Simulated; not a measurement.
# Cl_i in YWClO₄: formation energy and charge states

A Cl interstitial, placed in a void with 6 neighbours (Cl_i) in YWClO₄ (C2/m), in a supercell of 56 atoms, by PBEsol. Formation energies are given with chemical potentials of the pure elements. For Cl this is the Cl-rich limit, where the defect costs the least; other conditions shift all charge states alike. Each straight piece belongs to one charge state, whose charge is the slope; dots mark the transition levels.

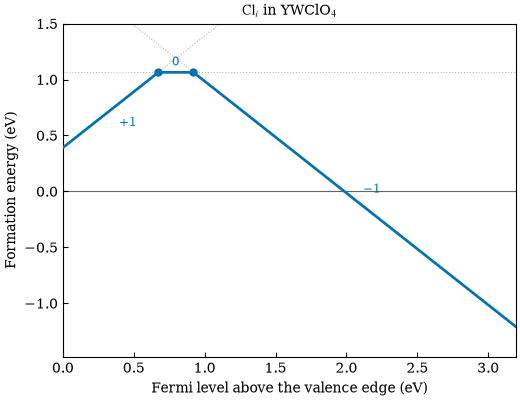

From the valence edge to the conduction edge the lowest charge state goes +1 → 0 → −1. The transition levels are ε(+1/0) = 0.67 eV and ε(0/−1) = 0.92 eV above the valence edge. The formation energy is negative above about 2.0 eV; the crystal would take up the defect until the Fermi level leaves that range.

Charge states from +1 to −1 were run. Only this site was run; in some charge states another one may be lower. The corrections for finite cell size reach 0.41 eV. PBEsol gives a gap of 3.19 eV, probably less than the measured one, and it can misplace deep levels by several tenths of an eV. The host's structure is taken as given; whether YWClO₄ has it at room conditions isn't tested.

Values given without a source come from calculations.

Wall times in the study that this comes from, which may hold more runs than are used here, all on 4 threads of Arm Neoverse V1, shared host:

| run | level | formula | atoms | charge | k-mesh | cutoff | runs | wall time |
| --- | --- | --- | --- | --- | --- | --- | --- | --- |
| cell relaxation | PBEsol | YWClO4 | 14 | 0 | 5×5×4 | 420 eV | 1 | 1.7 min |
| DFPT phonons | PBEsol | YWClO4 | 14 | 0 | 4×4×4 | 420 eV | 1 | 11 min |
| SCF | PBEsol | YWClO4 | 14 | 0 | 5×5×4 | 420 eV | 1 | 9.5 s |
| SCF | PBEsol | YWClO4 | 56 | 0 | 1×1×1 | 420 eV | 1 | 7.9 s |
| relaxation of atoms | PBEsol | YWClO4 | 56 | 0 | 1×1×1 | 420 eV | 2 | 21 to 93 s each |
| relaxation of atoms | PBEsol | Y8W8Cl9O32 | 57 | -1 to +1 | 1×1×1 | 420 eV | 2 | 3.1 to 6 min each |
| relaxation of atoms | PBEsol, spin-polarised | Y8W8Cl9O32 | 57 | 0 | 1×1×1 | 420 eV | 1 | 3.9 min |
| relaxation of atoms | PBEsol | YWClO4 | 28 | 0 | 1×1×2 | 420 eV | 1 | 9.4 s |
| SCF and bands | PBEsol | YWClO4 | 14 | 0 | 5×5×4 | 420 eV | 2 | 69 to 71 s each |
| SCF, from a saved state | PBEsol | Y8W8Cl9O32 | 57 | -1 to +1 | 2×2×2 | 420 eV | 2 | 89 to 91 s each |
| SCF, from a saved state | PBEsol, spin-polarised | Y8W8Cl9O32 | 57 | 0 | 2×2×2 | 420 eV | 2 | 4.6 to 7.7 min each |
| SCF and fields at the nuclei, from a saved state | PBEsol, spin-polarised | Y8W8Cl9O32 | 57 | 0 | 2×2×2 | 420 eV | 1 | 3.3 min |
| SCF | PBEsol | YWClO4 | 28 | 0 | 2×2×4 | 420 eV | 1 | 27 s |
| place-levels (post-processing) | PBEsol | Y8W8Cl9O32 | 57 | 0 | – | – | 1 | 0.37 s |

Each time is that of one step. Some steps read the files of earlier runs, which need not all be listed here.
